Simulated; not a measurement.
# Magnetic order in a calculation of GdIn₅Rh

GdIn₅Rh in the tetragonal space group P4/mmm. Collinear spins, LDA+U. Red arrows stand for moments up, blue ones for moments down; the arrows' direction in space is only a way to draw them. Other atoms are drawn small. Thin lines mark a cell that repeats in the calculation.

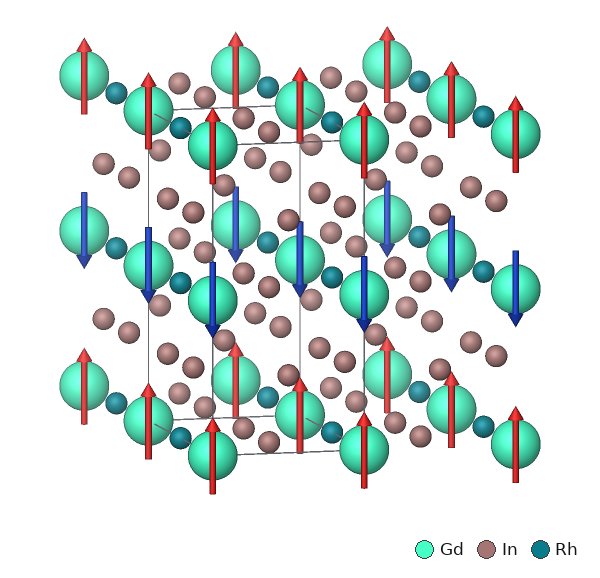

The Gd atoms carry 7.15 μB each, as the program attributes them to the atoms. Counted once each, as many moments point up as down, so the order is antiferromagnetic; the picture shows some atoms more than once. Seen from any one Gd atom, of the 4 Gd at 4.65 Å, 2 are parallel and 2 antiparallel; all four Gd at 6.57 Å are antiparallel. Whether this order is the lowest in energy takes runs of other orders to tell.

Run time: 2.6 min on 8 threads of Arm Neoverse V2, shared host (SCF and magnetic anisotropy, from a saved state, LDA+U, spin-polarised, GdIn5Rh, 14 atoms, k-mesh 8×4×6, cutoff 420 eV). The earlier runs whose files it reads are not counted.
